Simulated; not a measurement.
## Run report: InAs, single-point calculation

System: InAs (2 atoms in the cell).
Method: DFT PBEsol, scalar-relativistic, plane waves, PAW, PAW set soft_1, no spin polarisation.

The structure derives from a Materials Project entry. Figures and captions count atoms from 1; the log counts them from 0 in places.

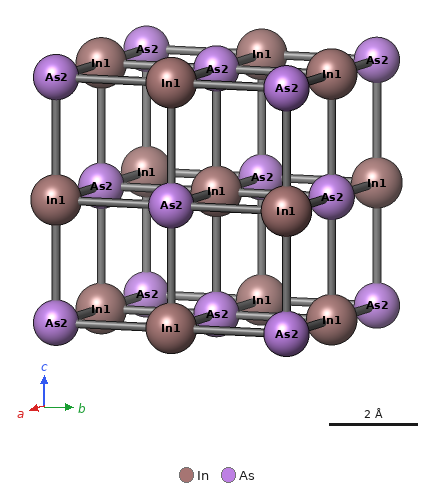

Figure 1. The input geometry (ball-and-stick view of the cell 4 times as large as that of the calculation, set on its symmetry axes, seen slightly off an axis; atoms are numbered from 1 in the order of the input). Near neighbours in the crystal (not all of them lie inside the picture): In has 6 As at 2.83 Å; As has 6 In at 2.83 Å.

Summary:

| quantity | value |
| --- | --- |
| outcome | converged |
| space group (tolerance 0.01 Å) | Fm-3m (225) |
| electrons treated | 28 |
| free energy | −10338.6284 eV |
| Fermi energy | 10.245 eV |
| gap on the k-point mesh | none (metallic) |
| pressure | −0.05 GPa |
| largest force (length of the vector) | under 0.001 eV/Å |
| hardware | 1 thread of Arm Neoverse N1, 98 GiB of memory available, shared host |
| wall time | 12 s |
| peak memory | 0.36 GiB |

Notes:

The program warns: the PAW datasets were made with another functional.

Input:
```yaml
crystal:
  lattice:
    - [0.0, 2.8265778477, 2.8265778477]
    - [2.8265778477, 0.0, 2.8265778477]
    - [2.8265778477, 2.8265778477, 0.0]
  atoms:
    - { symbol: In, position: [0.5, 0.5, 0.5] }
    - { symbol: As, position: [0.0, 0.0, 0.0] }
basis:
  ecutwfc: 420
kpoints:
  mp_grid: { grid: [14, 14, 14] }
hamiltonian:
  xc: pbesol
  pseudopotentials: { kind: paw, paw: { folder: soft_1 } }
scf:
  occupations: { method: gaussian, width: 0.15 }
output:
  forces: true
  stress: true
  eigenvalues: true
  write_density: true
  write_potential: true
  elf: true
  volumetric_format: npy
```

Run as:
```bash
dft run input.yaml --threads 1 --pin off --max-ram 2048MiB --backend cpu --events-out ev --progress --plain --runs-dir out
```

What the program printed:
```
Warning: [file] the record states the generating functional pbe (its physics header spells it `PBE`), which answers neither for hamiltonian.xc's functional nor for the pbesol family's — results may be inconsistent (PPs are generated against a specific XC)
Warning: [file] the record states the generating functional pbe (its physics header spells it `PBE`), which answers neither for hamiltonian.xc's functional nor for the pbesol family's — results may be inconsistent (PPs are generated against a specific XC)
Engine: dft, aarch64-unknown-linux-gnu
Pseudopotentials: kind: paw
Pseudopotential: In, paw, valence charge 13, recommended cutoff 420 eV (normal), [file]
Pseudopotential: As, paw, valence charge 15, recommended cutoff 420 eV (normal), [file]
Functional definition: PBEsol
  exchange = pbesol_x
  correlation = pbesol_c
Crystal: 2 atoms, lattice volume = 45.166 Å³
Basis set: ecut = 420 eV, 893 PW (Γ), exchange–correlation on 54×54×54 points (8 copies of the dense FFT grid, shifted against one another)
Bands: 18, of which v1, the nominal top of the filled ones, is band 14 counted from 1 (13 counted from 0)
Symmetry: 48 space group operations
Space group: Fm-3m (ITA 225), of the structure as read, at distance tolerance 3.6e-5 Å
k-points: 104 of 2744
Non-local potential: In, projectors of the file, l = 0: 2, l = 1: 2, l = 2: 2, l = 3: 1
Non-local potential: As, projectors of the file, l = 0: 2, l = 1: 2, l = 2: 3, l = 3: 1
PAW form: soft (Blöchl's): semilocal exchange-correlation on the pseudo side does not see the compensation charge
PAW frozen core: In, regenerated for the run's functional, and the local potential with it (the file was generated under x = pbe(κ = 0.804, μ = 0.2195149727645171), c = pbe(β = 0.06672455060314922))
PAW frozen core: As, regenerated for the run's functional, and the local potential with it (the file was generated under x = pbe(κ = 0.804, μ = 0.2195149727645171), c = pbe(β = 0.06672455060314922))
PAW one-centre angular grid: In, 590 points (default); XC on 64 Gauss nodes
PAW one-centre angular grid: As, 590 points (default); XC on 64 Gauss nodes
Initial density: superposition of atomic densities (chi_scale 0.1, normalization cell, long waves kept (reshape's long-wave potential 0.00 eV rms))
Initial wavefunctions: pseudopotential atomic-orbital guess
Functional: x = pbesol(κ = 0.804, μ = 0.12345679012345678), c = pbesol(β = 0.046)
SCF iter   1: F=—  HF=-10338.673873 eV  |F-HF|=—  |Δ(HF+E_count)|=         —  Δρ=2.36e-2  dr2=1.53e-1  ethr=3.10e-3  ⟨swp⟩=5.3  Hψ=9367  notcnv=0
preconditioner: auto → Kerker (q_TF=auto, 2.519 Å⁻¹)  [metal: Δε(μ)=0.036 eV  Ē_g=14.741 eV  σ=0.150 eV  W_gap=0.13  n_scr=14 (ndim 8)  ℏωp=23.4 eV  f_vac=0.000  D(μ)=1.06/eV (n_scr^D=8)]
SCF iter   2: F=—  HF=-10338.642599 eV  |F-HF|=—  |Δ(HF+E_count)|=   3.13e-2  Δρ=1.46e-2  dr2=5.96e-2  ethr=5.46e-4  ⟨swp⟩=2.0  Hψ=3073  notcnv=0
SCF iter   3: F=—  HF=-10338.628710 eV  |F-HF|=—  |Δ(HF+E_count)|=   1.39e-2  Δρ=1.92e-3  dr2=1.30e-3  ethr=2.13e-4  ⟨swp⟩=3.0  Hψ=3573  notcnv=0
SCF iter   4: F=—  HF=-10338.628286 eV  |F-HF|=—  |Δ(HF+E_count)|=   4.23e-4  Δρ=9.00e-4  dr2=3.48e-4  ethr=4.63e-6  ⟨swp⟩=2.0  Hψ=3328  notcnv=0
SCF iter   5: F=—  HF=-10338.628396 eV  |F-HF|=—  |Δ(HF+E_count)|=   1.09e-4  Δρ=2.57e-4  dr2=3.11e-5  ethr=1.24e-6  ⟨swp⟩=2.9  Hψ=3303  notcnv=0
SCF iter   6: F=—  HF=-10338.628411 eV  |F-HF|=—  |Δ(HF+E_count)|=   1.49e-5  Δρ=7.32e-5  dr2=3.33e-6  ethr=1.11e-7  ⟨swp⟩=2.9  Hψ=3372  notcnv=0
SCF iter   7: F=—  HF=-10338.628412 eV  |F-HF|=—  |Δ(HF+E_count)|=   1.34e-6  Δρ=1.86e-5  dr2=2.61e-7  ethr=1.19e-8  ⟨swp⟩=2.1  Hψ=3268  notcnv=0
SCF iter   8: F=-10338.628412 eV  HF=-10338.628412 eV  |F-HF|=1.67e-8  |Δ(HF+E_count)|=   3.54e-9  Δρ=4.07e-6  dr2=6.77e-9  ethr=3.57e-10  ⟨swp⟩=8.9  Hψ=12772  notcnv=0
SCF 1 converged in 8 iterations: F = -10338.628412 eV  dr2 = 6.77e-9
  greatest PAW one-centre occupation: 0.999 electrons in one spin orbital (limit 2), on the As atom at site 1 (counted from 0), in its partial waves of l = 2
SCF converged after 8 iterations
Free energy (F): -10338.628412 eV
Harris-Foulkes:  -10338.628412 eV  (|F-HF|=1.67e-8)
Internal energy: -10338.616445 eV  (E = F + TS)
E sigma→0 (E₀):  -10338.622429 eV
Entropy (-TS):   -0.011967 eV (-5.984 meV/atom)
Fermi energy:    10.245238 eV
--- Per-component energies (eV) ---
  E_band       = -246.460453
  E_kinetic    = 316.046346
  E_local      = -2914.153431  (includes V_loc(G=0)·N_el)
  E_nonlocal   = -63.344152
  E_hartree    = 1484.277736
  E_xc         = -211.978721
  E_vxc        = -163.767883  (∫ρ·V_xc dr)
  E_paw        = -6108.729870  (= ΣΔE_a)
  E_vpaw       = -389.797842  (= ΣTr[D̂ρ^β])
  E_aug_tail   = 0.000099  (compensation charges beyond the density's cutoff)
  E_ewald      = -2841.936786
  E_core_change = 1.202334  (= ΣΔE_core)
  E_smearing   = -0.011967  (= −TS)
  E_closure    = -0.000000  (closes the sum)
  Σ components = -10338.628412   (vs F -10338.628412, Δ=0.00e0)
--- Forces (eV/Å), atoms counted from 1 ---
  atom   1  In     0.00000000    -0.00000000     0.00000000
  atom   2  As    -0.00000000     0.00000000    -0.00000000
  max |Σ_I F_I| component: 4.99e-29 eV/Å
--- Stress (GPa, compression-positive) ---
       -0.052716      -0.000000       0.000000
       -0.000000      -0.052716      -0.000000
        0.000000       0.000000      -0.052716
  P = ⅓ Tr σ = -0.0527 GPa (-0.527 kbar)
--- Band table (eV; the first three rows and the last of 104) ---
  k-point 0: bands = ["-24.9105", "-24.9105", "-24.9032", "-24.9032", "-24.9032", "-4.0453", "-4.0453", "-4.0220", "-4.0220", "-4.0220", "-2.2174", "9.9203", "10.0438", "10.0438", "10.0438", "17.4819", "17.4819", "17.4819"]
  k-point 1: bands = ["-24.9104", "-24.9104", "-24.9031", "-24.9031", "-24.9031", "-4.0478", "-4.0478", "-4.0222", "-4.0195", "-4.0195", "-2.1580", "8.8194", "10.0534", "10.0534", "11.0482", "16.8524", "17.2558", "17.2558"]
  k-point 2: bands = ["-24.9104", "-24.9104", "-24.9031", "-24.9030", "-24.9030", "-4.0559", "-4.0559", "-4.0230", "-4.0110", "-4.0110", "-1.9817", "7.6287", "10.0850", "10.0850", "11.9128", "16.1331", "16.4309", "16.4309"]
  k-point 103: bands = ["-24.9107", "-24.9097", "-24.9028", "-24.9022", "-24.9013", "-4.2944", "-4.0540", "-4.0177", "-3.9863", "-3.9266", "0.6639", "5.3822", "6.0252", "6.5747", "12.2054", "14.9173", "16.4402", "17.8385"]
```

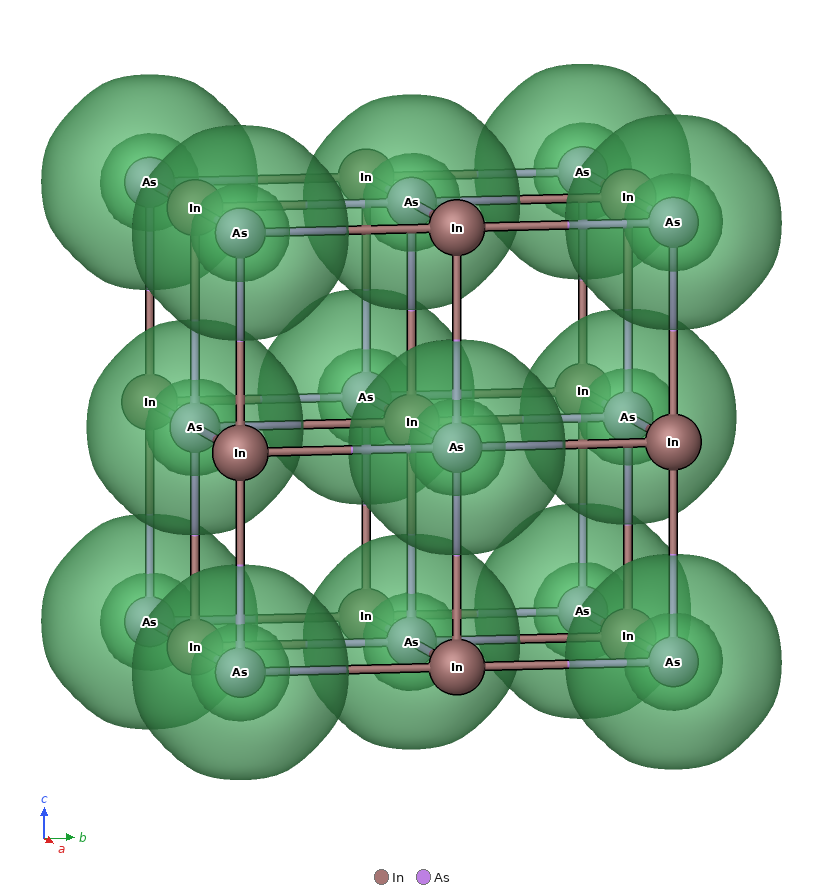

Figure 2. Isosurface of the ELF at 0.5 (green), seen slightly off an axis. Only the valence region is drawn (cores and ρ < 0.01 e/Å³ removed). Sticks mark near contacts. The outline is the cell set on symmetry axes. Profiles from the grid: In–As (2.83 Å): the ELF peaks at about 0.70 in the valence shell of As, 1.0 Å from its nucleus, and drops to about 0.25 between the two atoms. Core electrons are frozen (PAW), so the fields are smoothed inside the atomic spheres.

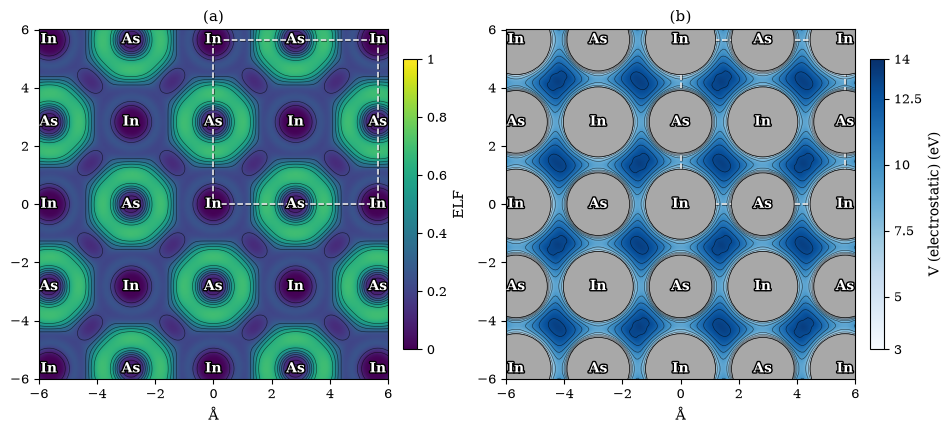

Figure 3. (a) ELF; (b) electrostatic potential energy of an electron on the (010) plane of the conventional cell. Grey discs, where drawn, cover atomic cores. Atoms in the plane: In and As. In–As (2.83 Å): the ELF peaks at about 0.70 in the valence shell of As, 1.0 Å from its nucleus, and drops to about 0.25 between the two atoms. Outside the cores the potential energy rises away from the atoms and is highest about 2.0 Å from the nearest atoms; outside the discs it spans about 10 eV, and its zero is arbitrary.

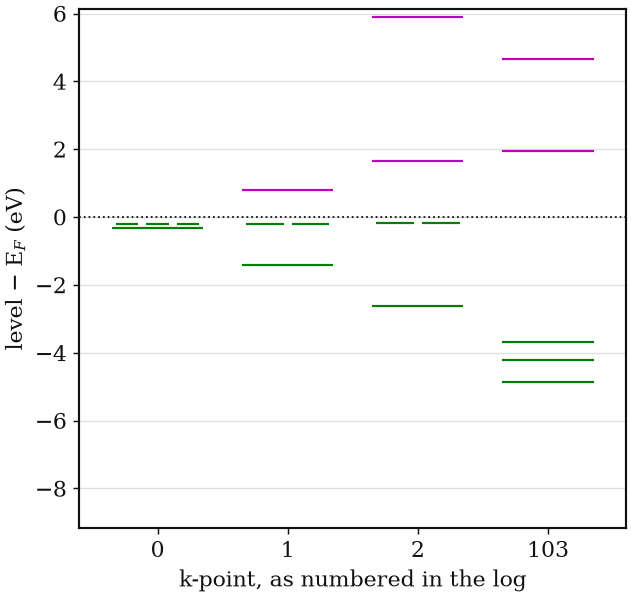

Figure 4. Kohn–Sham levels near the Fermi level (dotted) at the few k-points that the log prints; levels within 0.02 eV of each other stand side by side. The system is metallic on the full mesh.
